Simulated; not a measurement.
# Phonons of GaAs

GaAs, cubic, space group F4̄3m (No. 216); a = 5.603 Å. Frequencies computed with LDA from displaced atoms in supercells that cover a 6 × 6 × 6 mesh of wavevectors (a plane-wave cutoff of 420 eV and 12 × 12 × 12 k-points for the unit cell), at the computed lattice constants. The density of states beside it is slightly smoothed.

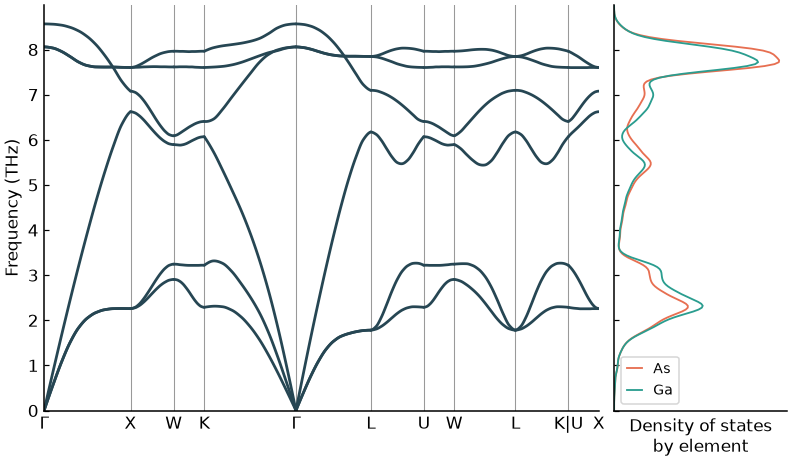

**How many atoms does the primitive cell hold, judging by the number of branches?** Two: there are 6 branches, three for each atom.

**Which of the acoustic branches coincide along a line from Γ?** Along Γ–X, for example, the two lowest branches coincide: they are the transverse acoustic pair, which reaches 2.26 THz at X.

**What do the slopes of the acoustic branches at Γ tell?** The slopes of the acoustic branches next to Γ give speeds of sound towards X of 3.1 km/s for the two transverse waves and 4.7 km/s for the longitudinal one.

**What is the highest frequency on the path, in THz and in cm⁻¹?** 8.57 THz, which is 286 cm⁻¹.

Close to Γ the long-range electric field of the longitudinal optical vibrations matters: towards X the highest mode starts at 8.57 THz, while without that field no zone-centre mode would lie above 8.06 THz.

Cost of the run (finite-displacement phonons and thermal conductivity, LDA, GaAs, 2 atoms in the unit cell, k-mesh 12×12×12, cutoff 420 eV, q-mesh 6×6×6, third-order supercell 3×3×3, dense mesh 19×19×19): 18 min of wall time on 1 × NVIDIA GB200 (shared by up to 2 runs) with 18 threads of Arm Neoverse V2, shared host.
